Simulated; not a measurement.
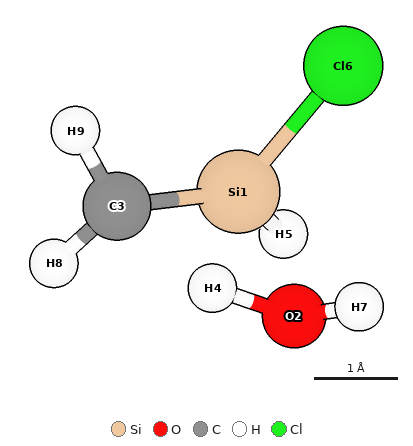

The input geometry (ball-and-stick view, seen at an oblique angle; atoms are numbered from 1 in the order of the input). Bond lengths as drawn: Cl–Si 2.04 Å, C–H 1.09 Å, C–Si 1.81 Å, H–O 0.96 to 1.14 Å and H–Si 1.45 Å.

## Run report: CH5ClOSi, geometry relaxation

- system: CH5ClOSi
- method: RKS PBE0-D4/def2-SVP

The input holds or restrains some coordinates. Figures and captions count atoms from 1; the log counts them from 0 in places.

## Input
```yaml
crystal:
  periodic: [false, false, false]
  atoms:
    - {symbol: Si, position_ang: [-0.186700, 0.654000, 0.589900]}
    - {symbol: O, position_ang: [1.391100, -0.574100, 0.111000]}
    - {symbol: C, position_ang: [-0.758100, 0.082400, -1.027800]}
    - {symbol: H, position_ang: [0.614400, -0.783500, -0.703700]}
    - {symbol: H, position_ang: [0.576700, 1.742200, 1.179800]}
    - {symbol: Cl, position_ang: [-0.970800, -0.334500, 2.191800]}
    - {symbol: H, position_ang: [1.627200, -1.324900, 0.661100]}
    - {symbol: H, position_ang: [-0.481600, 0.707800, -1.873800]}
    - {symbol: H, position_ang: [-1.812300, -0.169400, -1.128400]}
basis:
  gaussian: {orbitals: def2-SVP}
hamiltonian: {xc: pbe0, dispersion: d4}
relax: {f_tol: 0.04, max_steps: 150, escape_saddle: false, constraints: [{distance: [1, 3]}, {distance: [0, 1]}, {distance: [2, 3]}]}
```

Launch command:
```bash
dft run in.yaml --threads 4 --pin off --events-out ev --progress --plain --max-ram 9574MiB
```

## The program's output
```
Functional definition: PBE0
  name "PBE0"
  cite "Adamo & Barone, J. Chem. Phys. 110, 6158 (1999) doi:10.1063/1.478522"
  cite "Perdew, Burke & Ernzerhof, Phys. Rev. Lett. 77, 3865 (1996) doi:10.1103/PhysRevLett.77.3865"
  parent pbe
  parameter a = 0.25
  parameter kappa = 0.804
  parameter beta = 0.06672455060314922
  exchange = (1 - a)*pbe_x(kappa = kappa, mu = beta*pi^2/3) + a*exact_x
  correlation = pbe_c(beta = beta)
927 factors; integrals over basis functions are off by at most 4.0e-4 eV
mean field evaluation 1: about -23537.7520 eV, gradient 5.9e1 eV
mean field evaluation 2: about -23522.8695 eV, gradient 8.9e1 eV
mean field evaluation 4: about -23545.5688 eV, gradient 2.5e0 eV
mean field evaluation 8: about -23545.5915 eV, gradient 9.9e-2 eV
mean field evaluation 16: about -23545.5915 eV, gradient 8.3e-5 eV
mean field -23545.59148266 eV, -865.2845272126 hartree, gradient 8.3e-5 eV, S^2 0.000000; 0 other end points of the search recorded, 0 dependent functions left out
the calculation of the forces begins
reference -23545.59150559 eV, -865.2845280554 hartree; 25, 25 occupied and 64, 64 virtual orbitals, 927 factors
relax step   1: F+E_penalty+E_count = -23545.75758720 eV  Δ(F+E_penalty+E_count) = +0.000e0 eV  max|allowed force component| = 1.039e0 eV/Å  Δτ_max = 0.0000 Å  (26 SCF iters, accepted)
  distance O 1 - H 3 held at 1.144922 Å   reaction = +3.8411e-1 eV/Å
  distance Si 0 - O 1 held at 2.055974 Å   reaction = +1.6198e0 eV/Å
  distance C 2 - H 3 held at 1.654866 Å   reaction = +3.2712e-1 eV/Å
these checks for a lower state are left out or cut short: starts, cluster_reference, orbital_swaps, neighbouring_geometries, increment
927 factors; integrals over basis functions are off by at most 4.3e-4 eV
mean field -23545.67916728 eV, -865.2877495631 hartree, gradient 1.3e-5 eV, S^2 0.000000; 0 other end points of the search recorded, 0 dependent functions left out
the calculation of the forces begins
reference -23545.67919036 eV, -865.2877504112 hartree; 25, 25 occupied and 64, 64 virtual orbitals, 927 factors
relax step   2: F+E_penalty+E_count = -23545.83886957 eV  Δ(F+E_penalty+E_count) = -8.128e-2 eV  max|allowed force component| = 6.186e-1 eV/Å  Δτ_max = 0.1564 Å  (30 SCF iters, accepted)
  distance O 1 - H 3 held at 1.144922 Å   reaction = -7.4619e-2 eV/Å
  distance Si 0 - O 1 held at 2.055974 Å   reaction = +1.2165e0 eV/Å
  distance C 2 - H 3 held at 1.654866 Å   reaction = +8.9955e-2 eV/Å
these checks for a lower state are left out or cut short: starts, cluster_reference, orbital_swaps, neighbouring_geometries, increment
927 factors; integrals over basis functions are off by at most 4.2e-4 eV
mean field -23545.74714926 eV, -865.2902478548 hartree, gradient 7.2e-5 eV, S^2 0.000000; 0 other end points of the search recorded, 0 dependent functions left out
the calculation of the forces begins
reference -23545.74717244 eV, -865.2902487064 hartree; 25, 25 occupied and 64, 64 virtual orbitals, 927 factors
relax step   3: F+E_penalty+E_count = -23545.90929770 eV  Δ(F+E_penalty+E_count) = -7.043e-2 eV  max|allowed force component| = 3.240e-1 eV/Å  Δτ_max = 0.0978 Å  (26 SCF iters, accepted)
  distance O 1 - H 3 held at 1.144922 Å   reaction = -8.1611e-2 eV/Å
  distance Si 0 - O 1 held at 2.055974 Å   reaction = +1.2204e0 eV/Å
  distance C 2 - H 3 held at 1.654866 Å   reaction = +2.3982e-2 eV/Å
these checks for a lower state are left out or cut short: starts, cluster_reference, orbital_swaps, neighbouring_geometries, increment
927 factors; integrals over basis functions are off by at most 4.1e-4 eV
mean field evaluation 32: about -23545.7478 eV, gradient 3.4e-4 eV
mean field -23545.74778642 eV, -865.2902712699 hartree, gradient 1.7e-5 eV, S^2 0.000000; 0 other end points of the search recorded, 0 dependent functions left out
the calculation of the forces begins
reference -23545.74780970 eV, -865.2902721255 hartree; 25, 25 occupied and 64, 64 virtual orbitals, 927 factors
relax step   4: F+E_penalty+E_count = -23545.91075770 eV  Δ(F+E_penalty+E_count) = -1.460e-3 eV  max|allowed force component| = 7.198e-1 eV/Å  Δτ_max = 0.1311 Å  (29 SCF iters, accepted)
  distance O 1 - H 3 held at 1.144922 Å   reaction = -8.8479e-2 eV/Å
  distance Si 0 - O 1 held at 2.055974 Å   reaction = +1.2369e0 eV/Å
  distance C 2 - H 3 held at 1.654866 Å   reaction = +3.7038e-2 eV/Å
these checks for a lower state are left out or cut short: starts, cluster_reference, orbital_swaps, neighbouring_geometries, increment
927 factors; integrals over basis functions are off by at most 4.1e-4 eV
mean field -23545.77568872 eV, -865.2912966606 hartree, gradient 5.1e-5 eV, S^2 0.000000; 0 other end points of the search recorded, 0 dependent functions left out
the calculation of the forces begins
reference -23545.77571202 eV, -865.2912975168 hartree; 25, 25 occupied and 64, 64 virtual orbitals, 927 factors
relax step   5: F+E_penalty+E_count = -23545.93813383 eV  Δ(F+E_penalty+E_count) = -2.738e-2 eV  max|allowed force component| = 1.745e-1 eV/Å  Δτ_max = 0.0459 Å  (26 SCF iters, accepted)
  distance O 1 - H 3 held at 1.144922 Å   reaction = -3.0475e-2 eV/Å
  distance Si 0 - O 1 held at 2.055974 Å   reaction = +1.1394e0 eV/Å
  distance C 2 - H 3 held at 1.654866 Å   reaction = +7.6245e-2 eV/Å
these checks for a lower state are left out or cut short: starts, cluster_reference, orbital_swaps, neighbouring_geometries, increment
927 factors; integrals over basis functions are off by at most 4.0e-4 eV
mean field -23545.78017335 eV, -865.2914614675 hartree, gradient 4.7e-5 eV, S^2 0.000000; 0 other end points of the search recorded, 0 dependent functions left out
the calculation of the forces begins
reference -23545.78019664 eV, -865.2914623236 hartree; 25, 25 occupied and 64, 64 virtual orbitals, 927 factors
relax step   6: F+E_penalty+E_count = -23545.94243923 eV  Δ(F+E_penalty+E_count) = -4.305e-3 eV  max|allowed force component| = 1.564e-1 eV/Å  Δτ_max = 0.0408 Å  (27 SCF iters, accepted)
  distance O 1 - H 3 held at 1.144922 Å   reaction = +1.2460e-2 eV/Å
  distance Si 0 - O 1 held at 2.055974 Å   reaction = +1.1296e0 eV/Å
  distance C 2 - H 3 held at 1.654866 Å   reaction = +8.4350e-2 eV/Å
these checks for a lower state are left out or cut short: starts, cluster_reference, orbital_swaps, neighbouring_geometries, increment
927 factors; integrals over basis functions are off by at most 4.0e-4 eV
mean field -23545.78337059 eV, -865.2915789642 hartree, gradient 5.2e-5 eV, S^2 0.000000; 0 other end points of the search recorded, 0 dependent functions left out
the calculation of the forces begins
reference -23545.78339384 eV, -865.2915798184 hartree; 25, 25 occupied and 64, 64 virtual orbitals, 927 factors
relax step   7: F+E_penalty+E_count = -23545.94537675 eV  Δ(F+E_penalty+E_count) = -2.938e-3 eV  max|allowed force component| = 1.305e-1 eV/Å  Δτ_max = 0.0534 Å  (26 SCF iters, accepted)
  distance O 1 - H 3 held at 1.144922 Å   reaction = +3.9758e-2 eV/Å
  distance Si 0 - O 1 held at 2.055974 Å   reaction = +1.1328e0 eV/Å
  distance C 2 - H 3 held at 1.654866 Å   reaction = +7.3348e-2 eV/Å
these checks for a lower state are left out or cut short: starts, cluster_reference, orbital_swaps, neighbouring_geometries, increment
927 factors; integrals over basis functions are off by at most 3.9e-4 eV
mean field -23545.78319446 eV, -865.2915724912 hartree, gradient 5.1e-5 eV, S^2 0.000000; 0 other end points of the search recorded, 0 dependent functions left out
the calculation of the forces begins
reference -23545.78321764 eV, -865.2915733433 hartree; 25, 25 occupied and 64, 64 virtual orbitals, 927 factors
relax step   8: F+E_penalty+E_count = -23545.94521097 eV  Δ(F+E_penalty+E_count) = +1.658e-4 eV  max|allowed force component| = 1.286e-1 eV/Å  Δτ_max = 0.0213 Å  (27 SCF iters, rejected (line search))
  distance O 1 - H 3 held at 1.144922 Å   reaction = +1.1926e-1 eV/Å
  distance Si 0 - O 1 held at 2.055974 Å   reaction = +1.1700e0 eV/Å
  distance C 2 - H 3 held at 1.654866 Å   reaction = +1.8488e-1 eV/Å
these checks for a lower state are left out or cut short: starts, cluster_reference, orbital_swaps, neighbouring_geometries, increment
927 factors; integrals over basis functions are off by at most 4.0e-4 eV
mean field -23545.78398281 eV, -865.2916014625 hartree, gradient 1.8e-5 eV, S^2 0.000000; 0 other end points of the search recorded, 0 dependent functions left out
the calculation of the forces begins
reference -23545.78400601 eV, -865.2916023153 hartree; 25, 25 occupied and 64, 64 virtual orbitals, 927 factors
relax step   9: F+E_penalty+E_count = -23545.94594621 eV  Δ(F+E_penalty+E_count) = -5.695e-4 eV  max|allowed force component| = 8.419e-3 eV/Å  Δτ_max = 0.0101 Å  (25 SCF iters, accepted)
  distance O 1 - H 3 held at 1.144922 Å   reaction = +7.3250e-2 eV/Å
  distance Si 0 - O 1 held at 2.055974 Å   reaction = +1.1587e0 eV/Å
  distance C 2 - H 3 held at 1.654866 Å   reaction = +1.0567e-1 eV/Å
927 factors; integrals over basis functions are off by at most 4.0e-4 eV
mean field evaluation 64: about -23538.1728 eV, gradient 5.8e1 eV
```

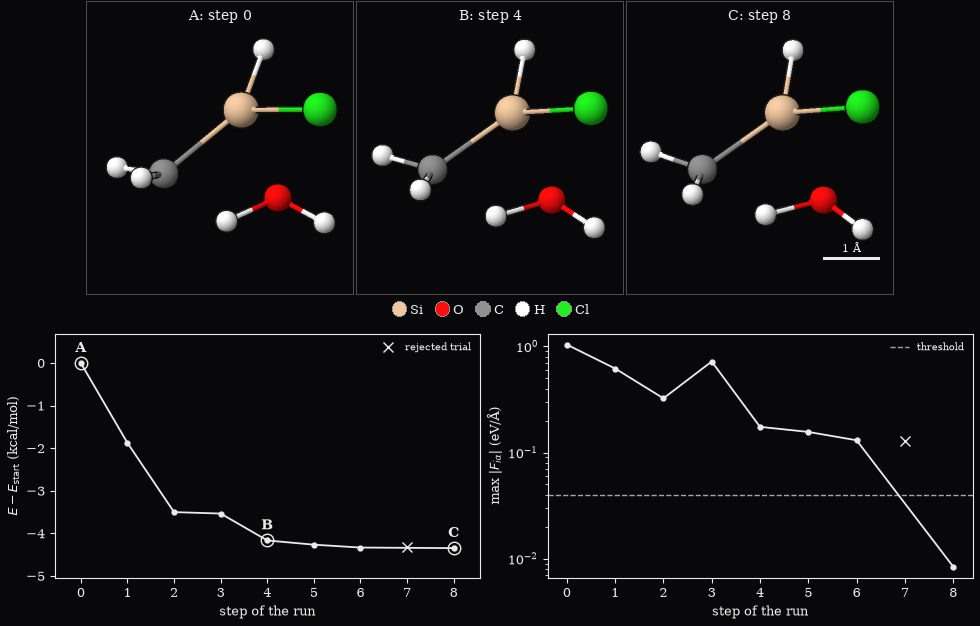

Frames of the restrained relaxation (ball-and-stick view, seen at a tilt) above the curves, on which the letters mark them (the first geometry is step 0 here and step 1 in the log).

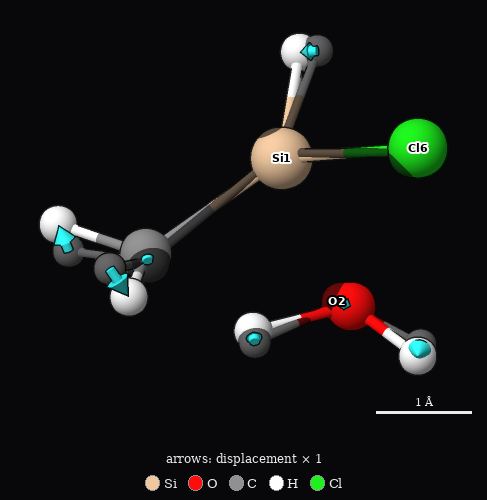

Start (faint) and end (solid) with the displacements as teal arrows, at true length (ball-and-stick view, seen at a tilt). The two geometries are laid on each other by the best rigid fit. The largest move after the best rigid fit is that of H9, 0.37 Å. By element the largest moves are H 0.37 Å, C 0.11 Å, O 0.11 Å, Cl 0.07 Å, Si 0.06 Å. Among the contacts that change: Si1–C3 1.808 → 1.760 Å, Si1–H5 1.454 → 1.481 Å, Si1–Cl6 2.039 → 2.064 Å, C3–H8 1.088 → 1.097 Å. Among the angles that change: C3–Si1–H5 139.9° → 127.3°, C3–Si1–Cl6 115.3° → 121.1°, H8–C3–H9 107.9° → 113.3°. Over 8 geometry steps the energy falls by 4.34 kcal/mol. Largest force component left free by the constraints: 1 eV/Å at the start, 0.0084 eV/Å at the end. The line search rejected the trial step at point 7 (counted from 0) and went back. (Atoms are counted from 1 in the order of the input.)

```
mean field -23545.78398281 eV, -865.2916014625 hartree, gradient 1.8e-5 eV, S^2 0.000000; 1 other end points of the search recorded, 0 dependent functions left out
the calculation of the forces begins
reference -23545.78400601 eV, -865.2916023153 hartree; 25, 25 occupied and 64, 64 virtual orbitals, 927 factors
Total energy: -23545.94596942 eV, -865.2975543606 hartree
Atom 0 at    -0.159603     0.604438     0.583624 Å, force     0.886826    -0.704442    -0.221825 eV/Å
Atom 1 at     1.417764    -0.652196     0.183858 Å, force    -0.934880     0.716690     0.172239 eV/Å
Atom 2 at    -0.709894     0.183623    -1.034735 Å, force     0.090871    -0.058797     0.024735 eV/Å
Atom 3 at     0.686185    -0.638142    -0.696734 Å, force    -0.038433     0.047900     0.035343 eV/Å
Atom 4 at     0.576087     1.822791     0.991894 Å, force     0.001538    -0.001807    -0.001901 eV/Å
Atom 5 at    -0.959524    -0.309239     2.252268 Å, force     0.002367    -0.000127    -0.000082 eV/Å
Atom 6 at     1.401973    -1.501020     0.651942 Å, force    -0.008419    -0.001292    -0.005907 eV/Å
Atom 7 at    -0.664806     0.957916    -1.811080 Å, force    -0.002518     0.000645     0.000293 eV/Å
Atom 8 at    -1.588281    -0.468171    -1.121136 Å, force     0.002649     0.001230    -0.002895 eV/Å
Dipole moment:     0.112483    -0.111009     0.118743 e Å
```

## Trajectory as extended XYZ (Å, eV, eV/Å), 9 frames, from step=1 to step=9
```
9
Properties=species:S:1:pos:R:3:forces:R:3 step=1 energy=-23545.75759
Si   -0.1867    0.6540    0.5899    0.8399  -1.9465  -1.4165
O     1.3911   -0.5741    0.1110   -0.8508   1.0253  -0.2950
C    -0.7581    0.0824   -1.0278    0.3786   0.4353   0.6008
H     0.6144   -0.7835   -0.7037   -0.2181   0.3116   0.6452
H     0.5767    1.7422    1.1798    0.2888   0.6321  -0.0380
Cl   -0.9708   -0.3345    2.1918   -0.3700  -0.1951   0.4167
H     1.6272   -1.3249    0.6611    0.0079  -0.3344   0.2396
H    -0.4816    0.7078   -1.8738    0.2417   0.4135  -0.3228
H    -1.8123   -0.1694   -1.1284   -0.3179  -0.3418   0.1700
9
Properties=species:S:1:pos:R:3:forces:R:3 step=2 energy=-23545.83887
Si   -0.1425    0.5871    0.5751    0.4227  -0.7169  -0.5850
O     1.4577   -0.6109    0.0941   -1.2843   0.6686   0.5635
C    -0.7473    0.1273   -1.0494    0.0092   0.1621   0.6430
H     0.5625   -0.7787   -0.5997    0.1049   0.0732  -0.6700
H     0.5865    1.7694    1.0904    0.0639   0.0170  -0.0449
Cl   -1.0620   -0.3317    2.1928    0.2219   0.0489  -0.1963
H     1.6751   -1.3600    0.6708   -0.0735   0.0094  -0.0244
H    -0.5434    0.8511   -1.8632    0.1349  -0.2690   0.1878
H    -1.7866   -0.2537   -1.1111    0.4002   0.0066   0.1263
9
Properties=species:S:1:pos:R:3:forces:R:3 step=3 energy=-23545.90930
Si   -0.1539    0.6089    0.5782    0.6903  -0.9717  -0.3878
O     1.4357   -0.6121    0.1206   -0.9655   0.6371   0.4103
C    -0.7459    0.1369   -1.0285    0.0552   0.1572   0.0686
H     0.6150   -0.7330   -0.6685   -0.1112   0.0455  -0.0495
H     0.5847    1.7887    1.0819    0.0406   0.0454  -0.0514
Cl   -1.0334   -0.3371    2.1937    0.0997   0.0577  -0.0641
H     1.6016   -1.3971    0.6713   -0.1186   0.1381  -0.1508
H    -0.5415    0.8388   -1.8576   -0.0146  -0.1295   0.1563
H    -1.7624   -0.2939   -1.0914    0.3240   0.0202   0.0683
9
Properties=species:S:1:pos:R:3:forces:R:3 step=4 energy=-23545.91076
Si   -0.1814    0.5808    0.5997    1.5021  -0.0028  -0.8667
O     1.4239   -0.6204    0.1445   -0.9254   0.3994   0.5493
C    -0.7304    0.1779   -1.0191   -0.1877  -0.3387  -0.0169
H     0.6419   -0.6861   -0.6891   -0.0660   0.1417   0.0610
H     0.5921    1.7998    0.9810   -0.1786  -0.1608   0.1130
Cl   -0.9764   -0.3511    2.2174   -0.2088  -0.2429   0.4748
H     1.4754   -1.4261    0.6895    0.0215   0.1065  -0.2428
H    -0.5749    0.9117   -1.8191   -0.0492   0.0506   0.0114
H    -1.6705   -0.3864   -1.1049    0.0921   0.0470  -0.0832
9
Properties=species:S:1:pos:R:3:forces:R:3 step=5 energy=-23545.93813
Si   -0.1619    0.6036    0.5841    1.0111  -0.5564  -0.3209
O     1.4231   -0.6330    0.1535   -0.8948   0.5272   0.3829
C    -0.7292    0.1713   -1.0257    0.0510  -0.0812  -0.0310
H     0.6500   -0.6793   -0.6898   -0.0814   0.0686   0.0372
H     0.5814    1.8171    1.0221   -0.0684  -0.1180  -0.0372
Cl   -0.9874   -0.3297    2.2196   -0.0218  -0.0385   0.1034
H     1.4858   -1.4579    0.6674   -0.0456   0.1745  -0.1558
H    -0.5968    0.9086   -1.8296   -0.0423  -0.0175   0.0294
H    -1.6651   -0.4006   -1.1017    0.0922   0.0413  -0.0080
9
Properties=species:S:1:pos:R:3:forces:R:3 step=6 energy=-23545.94244
Si   -0.1608    0.6072    0.5816    0.9470  -0.6531  -0.2124
O     1.4198   -0.6402    0.1658   -0.9049   0.5595   0.3023
C    -0.7229    0.1765   -1.0298    0.0813  -0.0562  -0.0249
H     0.6620   -0.6641   -0.6921   -0.0564   0.0585   0.0411
H     0.5809    1.8201    1.0145   -0.0470  -0.0751  -0.0415
Cl   -0.9763   -0.3225    2.2306   -0.0037  -0.0048   0.0367
H     1.4564   -1.4761    0.6627   -0.0368   0.1564  -0.1147
H    -0.6231    0.9279   -1.8246   -0.0303  -0.0166   0.0151
H    -1.6363   -0.4286   -1.1087    0.0507   0.0315  -0.0016
9
Properties=species:S:1:pos:R:3:forces:R:3 step=7 energy=-23545.94538
Si   -0.1596    0.6063    0.5819    0.8886  -0.7208  -0.1745
O     1.4171   -0.6510    0.1817   -0.9261   0.5994   0.2387
C    -0.7118    0.1832   -1.0346    0.0671  -0.0442  -0.0224
H     0.6821   -0.6420   -0.6962   -0.0390   0.0407   0.0409
H     0.5757    1.8242    0.9952   -0.0041  -0.0140  -0.0102
Cl   -0.9601   -0.3133    2.2488    0.0081   0.0163  -0.0170
H     1.4111   -1.4998    0.6561   -0.0172   0.1305  -0.0810
H    -0.6582    0.9551   -1.8147   -0.0142  -0.0348   0.0307
H    -1.5963   -0.4627   -1.1183    0.0368   0.0269  -0.0051
9
Properties=species:S:1:pos:R:3:forces:R:3 step=8 energy=-23545.94521 accepted=F
Si   -0.1601    0.6058    0.5832    0.8791  -0.7388  -0.2214
O     1.4156   -0.6535    0.1856   -0.9292   0.7759   0.1289
C    -0.7088    0.1844   -1.0361    0.2103  -0.0599   0.1524
H     0.6884   -0.6356   -0.6985   -0.0365   0.0534   0.0468
H     0.5773    1.8225    0.9911    0.0024   0.0113  -0.0040
Cl   -0.9578   -0.3074    2.2542    0.0031   0.0052  -0.0083
H     1.3949   -1.5025    0.6503   -0.0082  -0.0626   0.0297
H    -0.6717    0.9584   -1.8069    0.0077   0.1103  -0.1132
H    -1.5779   -0.4721   -1.1231   -0.1286  -0.0948  -0.0109
9
Properties=species:S:1:pos:R:3:forces:R:3 step=9 energy=-23545.94595
Si   -0.1596    0.6044    0.5836    0.8868  -0.7044  -0.2218
O     1.4178   -0.6522    0.1839   -0.9349   0.7167   0.1722
C    -0.7099    0.1836   -1.0347    0.0909  -0.0588   0.0247
H     0.6862   -0.6381   -0.6967   -0.0384   0.0479   0.0353
H     0.5761    1.8228    0.9919    0.0015  -0.0018  -0.0019
Cl   -0.9595   -0.3092    2.2523    0.0024  -0.0001  -0.0001
H     1.4020   -1.5010    0.6519   -0.0084  -0.0013  -0.0059
H    -0.6648    0.9579   -1.8111   -0.0025   0.0006   0.0003
H    -1.5883   -0.4682   -1.1211    0.0026   0.0012  -0.0029
```

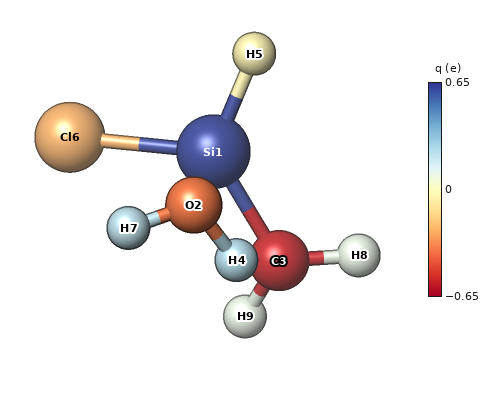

Mulliken charges, as the colour of each atom (ball-and-stick view, seen at a tilt; atoms are numbered from 1 in the order of the input). By element: Si +0.61, O −0.36, C −0.56, H −0.05 to +0.23 and Cl −0.25 e.

## Results in brief

```csv
quantity,value
outcome,converged under the restraints of the input
total energy,−23545.9460 eV
mean-field energy,−23545.7840 eV
dispersion energy,−0.1620 eV
SCF solution under orbital rotations,stable
"largest force (length of the vector) at the end, held atoms and coordinates included",1.191 eV/Å
dipole moment,0.95 D
hardware,"4 threads of Arm Neoverse V2, 23 GiB of memory available, shared host"
wall time,12 s (CPU time 42 s)
peak memory,0.18 GiB
```
